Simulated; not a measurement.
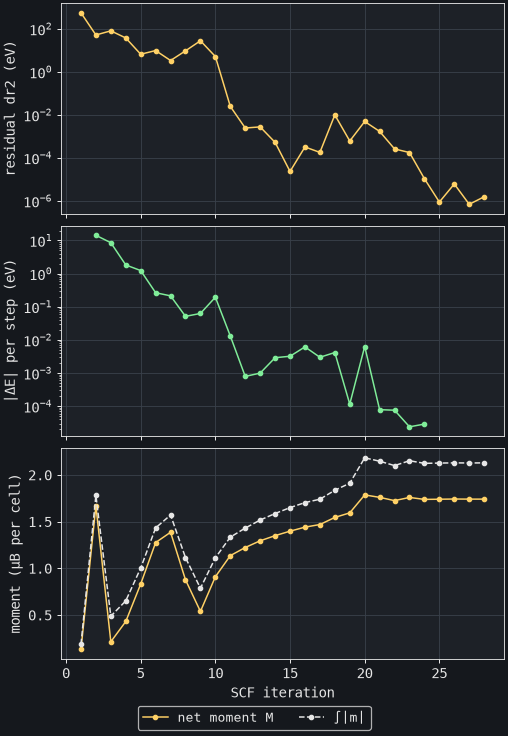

The plot shows the SCF iterations of a calculation: density residual dr2, step-to-step change of the Harris–Foulkes energy, magnetic moments. Energy differences below 3 × 10⁻⁶ eV aren't drawn. dr2 is the charge part; the magnetisation has a residual of its own.

Program: an electronic-structure code.

```
crystal:
  lattice:
    - [1.2633362649, 2.1881625979, 0.0]
    - [-3.7900087948, 2.1881625979, 0.0]
    - [0.0, -1.4587750653, 10.3742381871]
  atoms:
    - { symbol: Cu, position: [0.1478724182, 0.0492908061, 0.2957448364] }
    - { symbol: Cu, position: [0.6478724182, 0.5492908061, 0.2957448364] }
    - { symbol: Cu, position: [0.3521275818, 0.4507091939, 0.7042551636] }
    - { symbol: Cu, position: [0.8521275818, 0.9507091939, 0.7042551636] }
    - { symbol: Cu, position: [0.75, 0.25, 0.5] }
    - { symbol: Cu, position: [0.25, 0.75, 0.5] }
    - { symbol: Ni, position: [0.0482154973, 0.3494051658, 0.0964309947], spin: 0.49 }
    - { symbol: Ni, position: [0.5482154973, 0.8494051658, 0.0964309947], spin: 0.49 }
    - { symbol: Ni, position: [0.4517845027, 0.1505948342, 0.9035690053], spin: 0.49 }
    - { symbol: Ni, position: [0.9517845027, 0.6505948342, 0.9035690053], spin: 0.49 }
basis:
  ecutwfc: 420
kpoints:
  mp_grid: { grid: [8, 6, 8] }
hamiltonian:
  xc: pbe
scf:
  occupations: { method: gaussian, width: 0.2 }
  lower_state_search: "off"
output:
  forces: true
  stress: true
  eigenvalues: true
  populations: true
magnetization:
  spin_polarized: true
```

Command:
```bash
dft run input.yaml --threads 4 --pin off --max-ram 8192MiB --backend cpu --events-out ev --progress --plain --runs-dir out
```

> How did this run end?

It did not finish: the time limit cut it off after 28 iterations. The residual comes down slowly and unevenly, and has reached only 1.6 × 10⁻⁶ when the run stops. The program keeps the magnetisation out of the quasi-Newton mixer until iteration 15 and then restarts the mixer with it. From the first spectrum the program read the system as a metal and chose the Kerker preconditioner.

> What is the residual at the start and at the end?

It starts near 600 and ends near 2 × 10⁻⁶ eV.

> How do the moments develop?

The net moment goes from 0.1 to 1.7 μB per cell, though in an unconverged run this needn't be final.

The PBE single point behind this (10 atoms in its input) was stopped at its time limit after 2 min of wall time on 4 threads of Arm Neoverse V1, with a peak memory of 2 GiB. The host was shared with other jobs. The program was a development build.
